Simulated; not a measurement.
Input

```
crystal:
  lattice:
    - [4.8353974347, 0.0, 0.0]
    - [-2.4176987173, 4.1875770158, 0.0]
    - [0.0, 0.0, 5.9422199075]
  atoms:
    - { symbol: Si, position: [0.4766091231, 0.0, 0.3333333333] }
    - { symbol: Si, position: [0.0, 0.4766091231, 0.6666666667] }
    - { symbol: Si, position: [0.5233908769, 0.5233908769, 0.0] }
    - { symbol: O, position: [0.4145274489, 0.2557006051, 0.205385241] }
    - { symbol: O, position: [0.7442993949, 0.1588268438, 0.5387185743] }
    - { symbol: O, position: [0.8411731562, 0.5854725511, 0.8720519076] }
    - { symbol: O, position: [0.2557006051, 0.4145274489, 0.794614759] }
    - { symbol: O, position: [0.1588268438, 0.7442993949, 0.4612814257] }
    - { symbol: O, position: [0.5854725511, 0.8411731562, 0.1279480924] }
basis:
  ecutwfc: 520.0
kpoints:
  mp_grid: { grid: [6, 6, 4] }
hamiltonian:
  xc: pbe
  pseudopotentials: { kind: paw, paw: { folder: soft_1 } }
scf:
  occupations: { method: gaussian, width: 0.05 }
output:
  forces: true
  stress: true
  eigenvalues: true
  write_density: true
  write_potential: true
  elf: true
  volumetric_format: npy
```

Launched as:

```sh
dft run input.yaml --threads 2 --pin off --max-ram 4096MiB --backend cpu --events-out ev --progress --plain --runs-dir out
```

Below, planes, directions and counts refer to the conventional cell (a = 4.84 Å, b = 4.84 Å, c = 5.94 Å, α = 90.00°, β = 90.00°, γ = 120.00°).

Space group P3₁21; a point of a scan over the structure, not its minimum; changed on purpose from its base cell (shift of Si1 along [1 0 0], its symmetry partners moved alike: +0.000 A in the relaxed cell; c/a of the conventional cell at fixed volume 1.2289); not relaxed (largest force 1.3 eV/Å); PAW files of the earlier set (soft_1).

Method: DFT PBE, scalar-relativistic, plane waves, PAW.

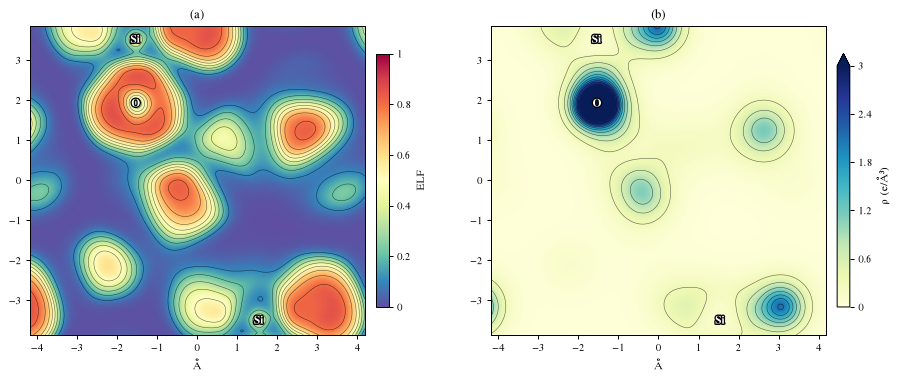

SiO2. (a) electron localisation function; (b) valence electron density on the (111) plane of the conventional cell.

In a PAW calculation such maps are meaningful between the atoms, not at the nuclei.

> What do the fields say about this system?

The section cuts through Si and O sites.
Atoms just off the plane (Si, 0.5 Å away and O, 0.6 Å away) can leave unmarked features too.
Si–O (1.60 Å): ρ is about 1.3 e/Å³ halfway; the ELF peaks at about 0.85 between the atoms; a polar covalent bond.
Between the atoms the lowest density in this plane is 0.006 e/Å³.
The ELF also peaks beside O, away from the bonds: lone-pair regions.

> Does the calculation make it a metal, or give it a gap?

It is gapped, with a Kohn–Sham gap of 5.5 eV on the k-point mesh, an upper bound to the gap of this method.

Timing: the PBE single point behind this (9 atoms in its input) took 2.4 s on 2 threads of AMD EPYC 9R45 (Zen 5), with a peak memory of 0.44 GiB. The host was shared with other jobs. The program was a development build.
